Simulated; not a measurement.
# How the lattice of Al₂O₃ takes up heat

Corundum (Al₂O₃), trigonal, space group R3̄c (No. 167), with a = 4.729 Å and c = 12.890 Å. The phonons behind the curve were computed with LDA by finite displacements in a 2 × 2 × 2 supercell (a plane-wave cutoff of 420 eV and 6 × 6 × 6 k-points for the unit cell), at the computed lattice constants.

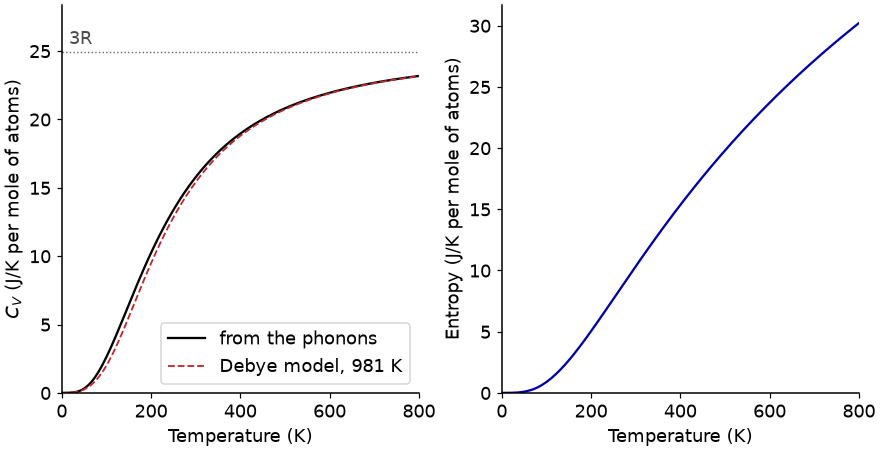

At 300 K the heat capacity is 15.8 J/K per mole of atoms, 63 % of the classical 3R = 24.9. Half of 3R is reached at 234 K and 90 % at 664 K. The highest phonon frequency is 899 cm⁻¹, which corresponds to 1294 K: far below that temperature the stiffest modes are hardly excited. The dashed line is a Debye model with 981 K, taken from the second moment of the spectrum. It departs most near 150 K, where it is 0.9 J/K lower than the sum over the computed modes. The vibrational entropy at 300 K is 10.3 J/K per mole of atoms. The calculation is harmonic and at constant volume, so a measured heat capacity at constant pressure lies somewhat higher at high temperature.

Cost of the run (finite-displacement phonons and thermal conductivity, LDA, Al2O3, 10 atoms in the unit cell, k-mesh 6×6×6, cutoff 420 eV, supercell 2×2×2, third-order supercell 2×2×2, dense mesh 9×9×9): 5.1 min of wall time on 1 × NVIDIA GB200 (shared by up to 2 runs) with 18 threads of Arm Neoverse V2, shared host.
